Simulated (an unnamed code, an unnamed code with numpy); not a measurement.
# Carriers in PbSe, part 2 of 2

Wanted: the gap, valleys, effective masses and constant-relaxation-time transport of PbSe.

unnamed code; DFT r2SCAN, scalar-relativistic, plane waves, PAW; PAW set soft_1.

So far, gap on the ground-state mesh (eV): step 2 (a first look on a coarse mesh) 0.586; step 3 (relaxation) 0.674; step 4 (tighter thresholds) 0.672. The relaxed cell has a = 6.177 Å (conventional setting).

## Step 6: Curvature at the band edges

Central differences along 13 directions give the curvature at each extremum. Two step lengths are used, which the caption names.

Input file input.yaml:

```yaml
crystal:
  lattice:
    - [0.0, 3.0887023307, 3.0887023307]
    - [3.0887023307, 0.0, 3.0887023307]
    - [3.0887023307, 3.0887023307, 0.0]
  atoms:
    - { symbol: Se, position: [0.0, 0.0, 0.0] }
    - { symbol: Pb, position: [0.5, 0.5, 0.5] }
kpoints:
  mp_grid: { grid: [8, 8, 8] }
hamiltonian:
  xc: r2scan
  pseudopotentials: { kind: paw, paw: { folder: soft_1 } }
scf:
  occupations: { method: gaussian, width: 0.01 }
  n_extra_bands: 8
output:
  eigenvalues: true
  eigenstates:
    kpoints:
      - [0.0, 0.0, -0.5]
      - [0.0, 0.003932658, -0.496067342]
      - [0.003932658, 0.0, -0.496067342]
      - [0.003932658, 0.003932658, -0.5]
      - [0.002780809, 0.002780809, -0.494438382]
      - [-0.002780809, 0.002780809, -0.5]
      - [0.002780809, 0.005561618, -0.497219191]
      - [-0.002780809, 0.0, -0.497219191]
      [... 98 more points cut here ...]
checkpoint:
  read: start.run
  write: ck
  compress: false
  write_wavefunctions: false
  write_every: 100000
```

The run is started by

```bash
> dft run input.yaml --threads 4 --pin off --max-ram 9216MiB --backend cpu --events-out ev --progress --plain --runs-dir out
```

Numbers of over 12 decimals in the logs are rounded to 6 here.

Output:

```text
[...]
Crystal: 2 atoms, lattice volume = 58.933 Å³
Basis set: ecut = 500 eV, 1459 PW (Γ), exchange–correlation on 128×128×128 points (64 copies of the dense FFT grid, shifted against one another)
Bands: 23, of which v1, the nominal top of the filled ones, is band 15 counted from 1 (14 counted from 0)
Symmetry: 48 space group operations
[...]
k-points: 29 of 512
[...]
SCF iter   2: F=-17402.404390 eV  HF=-17402.404390 eV  |F-HF|=7.28e-12  |Δ(HF+E_count)|=   7.90e-9  Δρ=1.08e-7  dr2=6.19e-12  dr2_τ=1.51e-12  ethr=1.00e-12  ⟨swp⟩=5.8  Hψ=2528  notcnv=0
SCF 1 converged in 2 iterations: F = -17402.404390 eV  dr2 = 6.19e-12
[...]
SCF converged after 2 iterations
Free energy (F): -17402.404390 eV
[...]
Internal energy: -17402.404390 eV  (E = F + TS)
E sigma→0 (E₀):  -17402.404390 eV
Fermi energy:    8.679701 eV
[...]
--- Band table (eV; the first three rows and the last of 29) ---
  k-point 0: bands = [... 11 lower, 1.9716, 6.4648, 6.4648, 6.4648, 13.3442, 13.3442, 13.3442, 15.3838, ... 4 higher]
  k-point 1: bands = [... 11 lower, 1.5696, 6.5063, 6.5063, 6.7555, 12.3058, 12.6780, 12.6780, 15.1748, ... 4 higher]
  k-point 2: bands = [... 11 lower, 0.6884, 6.6256, 6.6256, 7.3440, 10.8128, 11.5555, 11.5555, 15.3588, ... 4 higher]
  k-point 28: bands = [... 11 lower, 0.2381, 4.1856, 4.1856, 7.5369, 10.5560, 13.6477, 13.6477, 16.5024, ... 4 higher]
```

The job ended after 7.1 s (4 threads of Intel Xeon at 2.50GHz (Skylake/Cascade Lake), shared host; peak memory 0.49 GiB).

This step gave:

```
gap                             : 0.6723 eV
least direct gap at the extrema : 0.6723 eV
```

Principal masses from central differences at 0.008 and 0.03 1/Å; none where several bands meet, where no mass tensor could be fitted or where the gap at the point is too small for a parabola. Band extrema:

| band | point | k1 | k2 | k3 | valleys in the zone | degeneracy | E - E_VBM (eV) | direct gap there (eV) | m1 (m_e) | m2 (m_e) | m3 (m_e) | DOS mass of one valley (m_e) | conductivity mass (m_e) | non-parabolicity (1/eV) |
| --- | --- | --- | --- | --- | --- | --- | --- | --- | --- | --- | --- | --- | --- | --- |
| conduction | L | 0 | 0 | -0.5 | 4 | 1 | 0.6723 | 0.6723 | 0.135 | 0.135 | 0.192 | 0.152 | 0.15 | - |
| valence | L | 0 | 0 | -0.5 | 4 | 1 | 0 | 0.6723 | 0.111 | 0.111 | 0.248 | 0.145 | 0.136 | 1.2 |

Cartesian directions of the cell. Directional masses, by row:

| band | point | branch from the edge | offset from the edge (eV) | m along 100 (m_e) | m along 010 (m_e) | m along 001 (m_e) | m along 110 (m_e) | m along 101 (m_e) | m along 011 (m_e) | m along 111 (m_e) |
| --- | --- | --- | --- | --- | --- | --- | --- | --- | --- | --- |
| conduction | L | 1 | 0 | 0.15 | 0.15 | 0.15 | 0.169 | 0.135 | 0.135 | 0.14 |
| valence | L | 1 | 0 | 0.136 | 0.136 | 0.136 | 0.175 | 0.111 | 0.111 | 0.118 |

The band alignment (eV, zero at the valence-band maximum):

|  | energy (eV) |
| --- | --- |
| conduction L | 0.67 |
| valence L | 0.00 |

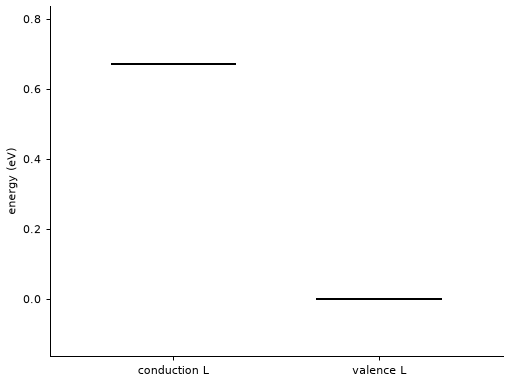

Band alignment.

The refined gap is 0.672 eV, within a few meV of the value on the ground-state mesh. Spin–orbit coupling is left out, and with these heavy atoms it can move the edges and change the masses.

## Step 7: Transport from the interpolated bands

Boltzmann transport with one relaxation time: doping only moves the chemical potential, and τ drops out of the Seebeck and Hall coefficients.

This step: DFT r2SCAN, scalar-relativistic, plane waves, PAW; PAW set soft_1 (unnamed code with numpy post-processing).

Numbers from this step:

| Item | Value |
| --- | --- |
| hole density-of-states mass at 300 K | 0.392 m_e, all valleys |
| electron density-of-states mass at 300 K | 0.396 m_e, all valleys; rough where light |
| gap used | 0.6723 eV |

Rigid bands, constant relaxation time; rows that the mesh does not resolve are left out; x, y and z agree. Transport, by row, the first 40 of 46 rows:

| T (K) | doping (cm^-3, + holes) | mu - E_VBM (eV) | S x (uV/K) | sigma/tau x (1/(Ω m s)) | kappa_e/tau x (W/(m K s)) | S² sigma/tau x (W/(m K² s)) | R_H, B along z (cm³/C) | Lorenz number (1e-8 V²/K²) | conductivity mass (m_e) | minority/majority carriers | mean S with tau ~ 1/DOS (uV/K) |
| --- | --- | --- | --- | --- | --- | --- | --- | --- | --- | --- | --- |
| 300 | -1.00e21 | 1.189 | -27 | 8.94e19 | 6.56e14 | 6.50e10 | -0.00398 | 2.45 | 0.315 | 6.60e-23 | -4.3 |
| 300 | -3.00e20 | 0.9657 | -42.3 | 3.25e19 | 2.36e14 | 5.82e10 | -0.0171 | 2.41 | 0.26 | 1.20e-18 | -12.7 |
| 300 | -1.00e20 | 0.8354 | -66.8 | 1.28e19 | 9.01e13 | 5.73e10 | -0.0575 | 2.34 | 0.219 | 5.70e-16 | -27.8 |
| 300 | -1.00e19 | 0.6971 | -188.7 | 1.60e18 | 9.47e12 | 5.71e10 | -0.609 | 1.97 | 0.176 | 1.20e-12 | -130.4 |
| 300 | -3.00e18 | 0.6573 | -282.7 | 4.96e17 | 2.81e12 | 3.96e10 | -2.04 | 1.89 | 0.171 | 1.90e-11 | -222 |
| 300 | -1.00e18 | 0.6263 | -374.4 | 1.67e17 | 9.31e11 | 2.34e10 | -6.13 | 1.86 | 0.169 | 1.90e-10 | -313 |
| 300 | -1.00e17 | 0.5656 | -571.4 | 1.67e16 | 9.29e10 | 5.46e9 | -61.3 | 1.85 | 0.168 | 1.90e-8 | -509.8 |
| 300 | 1.00e17 | 0.1064 | 570.5 | 1.77e16 | 9.94e10 | 5.76e9 | 59.1 | 1.87 | 0.159 | 1.90e-8 | 515.1 |
| 300 | 1.00e18 | 0.0456 | 373.5 | 1.76e17 | 9.96e11 | 2.46e10 | 5.9 | 1.88 | 0.16 | 1.90e-10 | 318.5 |
| 300 | 3.00e18 | 0.0146 | 282.1 | 5.24e17 | 3.00e12 | 4.17e10 | 1.96 | 1.91 | 0.161 | 1.90e-11 | 227.8 |
| 300 | 1.00e19 | -0.0253 | 188.6 | 1.69e18 | 1.01e13 | 6.02e10 | 0.585 | 1.99 | 0.166 | 1.20e-12 | 135.1 |
| 300 | 1.00e20 | -0.1602 | 68.3 | 1.32e19 | 9.36e13 | 6.15e10 | 0.0542 | 2.37 | 0.214 | 6.50e-16 | 16.9 |
| 300 | 3.00e20 | -0.2743 | 52.3 | 3.16e19 | 2.48e14 | 8.65e10 | 0.0152 | 2.62 | 0.268 | 2.60e-18 | -2.2 |
| 300 | 1.00e21 | -0.4126 | 59.2 | 8.98e19 | 6.58e14 | 3.15e11 | 0.00353 | 2.44 | 0.314 | 3.70e-21 | 0.1 |
| 600 | -1.00e21 | 1.178 | -54.5 | 8.86e19 | 1.31e15 | 2.63e11 | -0.00389 | 2.46 | 0.318 | 2.70e-12 | -10.1 |
| 600 | -3.00e20 | 0.9518 | -83.6 | 3.19e19 | 4.52e14 | 2.23e11 | -0.017 | 2.37 | 0.265 | 7.20e-10 | -29.7 |
| 600 | -1.00e20 | 0.8146 | -128.6 | 1.22e19 | 1.64e14 | 2.02e11 | -0.0566 | 2.24 | 0.231 | 3.10e-8 | -64.5 |
| 600 | -3.00e19 | 0.7126 | -202.8 | 4.05e18 | 5.07e13 | 1.66e11 | -0.198 | 2.09 | 0.209 | 7.30e-7 | -132.3 |
| 600 | -1.00e19 | 0.6422 | -286.5 | 1.40e18 | 1.70e13 | 1.15e11 | -0.601 | 2.02 | 0.201 | 8.60e-6 | -214 |
| 600 | -3.00e18 | 0.5748 | -385.9 | 4.28e17 | 5.17e12 | 6.38e10 | -2.01 | 2.01 | 0.197 | 1.10e-4 | -312.7 |
| 600 | -1.00e18 | 0.5166 | -477.9 | 1.44e17 | 1.91e12 | 3.28e10 | -6.02 | 2.22 | 0.196 | 9.70e-4 | -404.5 |
| 600 | -1.00e17 | 0.4013 | -547.2 | 1.70e16 | 2.01e12 | 5.09e9 | -43.2 | 19.7 | - | 0.083 | -484 |
| 600 | 1.00e17 | 0.2726 | 560.9 | 1.74e16 | 1.99e12 | 5.47e9 | 41.8 | 19.1 | - | 0.083 | 492.8 |
| 600 | 1.00e18 | 0.1574 | 486.1 | 1.47e17 | 2.17e12 | 3.48e10 | 5.78 | 2.45 | 0.191 | 9.70e-4 | 405 |
| 600 | 3.00e18 | 0.0992 | 394.3 | 4.39e17 | 5.95e12 | 6.82e10 | 1.93 | 2.26 | 0.193 | 1.10e-4 | 312.7 |
| 600 | 1.00e19 | 0.0323 | 295.5 | 1.44e18 | 1.97e13 | 1.25e11 | 0.576 | 2.28 | 0.196 | 8.70e-6 | 212.7 |
| 600 | 3.00e19 | -0.0368 | 213.5 | 4.11e18 | 5.89e13 | 1.88e11 | 0.188 | 2.39 | 0.206 | 7.60e-7 | 127.7 |
| 600 | 1.00e20 | -0.1326 | 145.4 | 1.22e19 | 1.93e14 | 2.57e11 | 0.0531 | 2.64 | 0.232 | 3.60e-8 | 52 |
| 600 | 3.00e20 | -0.2469 | 116 | 3.08e19 | 5.26e14 | 4.14e11 | 0.0151 | 2.85 | 0.275 | 1.30e-9 | 9.2 |
| 600 | 1.00e21 | -0.3926 | 97 | 8.70e19 | 1.24e15 | 8.19e11 | 0.00342 | 2.37 | 0.324 | 2.30e-11 | 4 |
| 900 | -1.00e21 | 1.161 | -82.7 | 8.72e19 | 1.94e15 | 5.96e11 | -0.00374 | 2.48 | 0.323 | 1.60e-8 | -18.1 |
| 900 | -3.00e20 | 0.9281 | -123.3 | 3.08e19 | 6.56e14 | 4.69e11 | -0.0165 | 2.36 | 0.274 | 1.10e-6 | -50.7 |
| 900 | -1.00e20 | 0.7794 | -181.8 | 1.15e19 | 2.33e14 | 3.80e11 | -0.055 | 2.25 | 0.245 | 2.20e-5 | -102.5 |
| 900 | -3.00e19 | 0.6571 | -266.3 | 3.68e18 | 7.34e13 | 2.61e11 | -0.191 | 2.21 | 0.23 | 3.60e-4 | -183.9 |
| 900 | -1.00e19 | 0.5628 | -350.4 | 1.27e18 | 3.02e13 | 1.55e11 | -0.575 | 2.65 | 0.223 | 0.0036 | -267.8 |
| 900 | -3.00e18 | 0.4689 | -409 | 4.11e17 | 2.70e13 | 6.87e10 | -1.68 | 7.31 | - | 0.039 | -334.3 |
| 900 | -1.00e18 | 0.3997 | -309.1 | 2.01e17 | 4.36e13 | 1.92e10 | -2.44 | 24.1 | - | 0.23 | -270.5 |
| 900 | -1.00e17 | 0.3484 | -36.6 | 1.55e17 | 5.46e13 | 2.08e8 | -0.681 | 39.1 | - | 0.85 | -59.8 |
| 900 | 1.00e17 | 0.3359 | 47.4 | 1.55e17 | 5.48e13 | 3.48e8 | 0.0557 | 39.4 | - | 0.85 | 7.7 |
| 900 | 1.00e18 | 0.2846 | 329 | 1.96e17 | 4.52e13 | 2.12e10 | 2.06 | 25.6 | - | 0.23 | 239.6 |

Mean of the diagonal. The Seebeck coefficient by p-type doping:

| p-type doping (cm^-3) | 300 K (μV/K) | 600 K (μV/K) | 900 K (μV/K) |
| --- | --- | --- | --- |
| 1.0e17 | 570 | 561 | 47.4 |
| 1.0e18 | 374 | 486 | 329 |
| 3.0e18 | 282 | 394 | 440 |
| 1.0e19 | 189 | 296 | 385 |
| 3.0e19 | - | 214 | 303 |
| 1.0e20 | 68.3 | 145 | 224 |
| 3.0e20 | 52.3 | 116 | 174 |
| 1.0e21 | 59.2 | 97 | 131 |

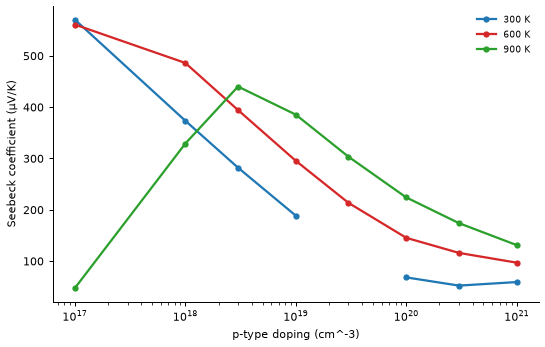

Seebeck coefficient against p-type doping.

The density of states has structure finer than the step of the table below, so its rows give means over 0.2 eV, whole bins alone (the curve runs from -1.5 to 2.16 eV). Peaks (eV: height): -0.84: 3.51.

Table of density of states by energy, zero at the valence-band maximum; means over each step:

| energy (eV) | density of states (states/eV/cell) |
| --- | --- |
| -1.4 | 1.23 |
| -1.2 | 1.01 |
| -1.0 | 1.42 |
| -0.8 | 2.03 |
| -0.6 | 0.908 |
| -0.4 | 0.468 |
| -0.2 | 0.0923 |
| 0.0 | 0.0114 |
| 0.2 | 0 |
| 0.4 | 0 |
| 0.6 | 0.00165 |
| 0.8 | 0.0501 |
| 1.0 | 0.138 |
| 1.2 | 0.271 |
| 1.4 | 0.511 |
| 1.6 | 0.822 |
| 1.8 | 1.04 |
| 2.0 | 1.25 |

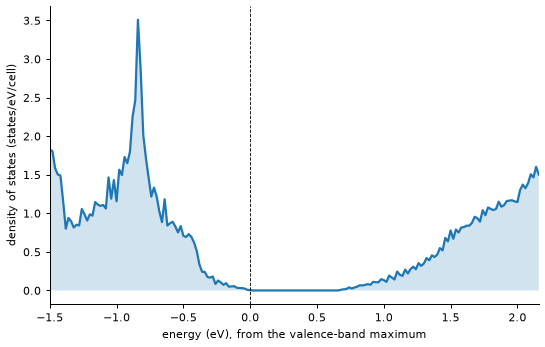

Density of states, plotted against energy.

The hot, lightly doped rows show conduction by both carriers. Its onset is set by the gap, which a semilocal level does not get right.

Settings: bands on 16×16×16 points, 940 star functions (5 a point), sums on 99×99×99; no shift of the gap.

The thermal density-of-states mass of electrons, 0.40 mₑ, agrees with 0.38 mₑ from the curvature and the valley count.

## Step 8: Summary of results

| Item | Value |
| --- | --- |
| gap | 0.672 eV, direct |
| valence-band maximum | L |
| conduction-band minimum | L |
| electron masses (mₑ) | 0.135, 0.135, 0.192 |
| electron valleys | 4 |
| hole masses (mₑ) | 0.111, 0.111, 0.248 |
| hole valleys | 4 |
| Seebeck coefficient at 300 K, n-type 1e19 cm⁻³ (x, y, z) | -189, -189, -189 µV/K |
| Seebeck coefficient at 300 K, p-type 1e19 cm⁻³ (x, y, z) | 189, 189, 189 µV/K |

In words: PbSe has a direct gap of 0.67 eV at this level, from L to L, with conductivity masses of 0.15 mₑ (from the curvature) for electrons and 0.14 mₑ for holes. At 1e20 cm⁻³ and 300 K the power factor over τ is about equal for electrons and holes. At low doping and high temperature, carriers excited across this gap cut the Seebeck coefficient and raise the Lorenz number. Between 1e17 and 1e18 cm⁻³ the Seebeck coefficient of holes falls by 197 µV/K, the (k/e) ln 10 = 198 µV/K a decade of a non-degenerate gas. The Lorenz number goes from 1.87 there (1.86 for one parabolic band at constant τ) to 2.44 at 1e21 cm⁻³, near the degenerate limit of 2.44, in 1e-8 V²/K². Semilocal functionals usually give gaps that are too small, and light masses that are too light along with them. Spin–orbit coupling is left out, which can shift and split bands of the heavier elements. The PAW files were made for PBE, whichever functional acts on the valence electrons.

Comparison with the measured values:

| quantity | measured | r2SCAN |
| --- | --- | --- |
| band gap (least gap) (eV) | 0.24 | 0.67 (+0.43 eV) |

Measured values from pmc:9296461 (2022).

**Verdict.** The band gap is off by +0.43 eV. An optical gap can lie under the band gap by the exciton's binding. Spin-orbit coupling, left out here, can change the gap with such heavy elements. Zero-point and thermal motion shift the measured gap.

[Launcher and loader lines and one remark on files are left out of these logs.]

[Logs are printed without paths, hosts, clocks, repeated set-up lines and the standing remarks that a program may print on its own settings, such as how far it seeks lower states.]

[Hosts, paths, dates, database ids (printed as entryN), source tags and the programs' standing remarks are cut or masked in the printed files.]
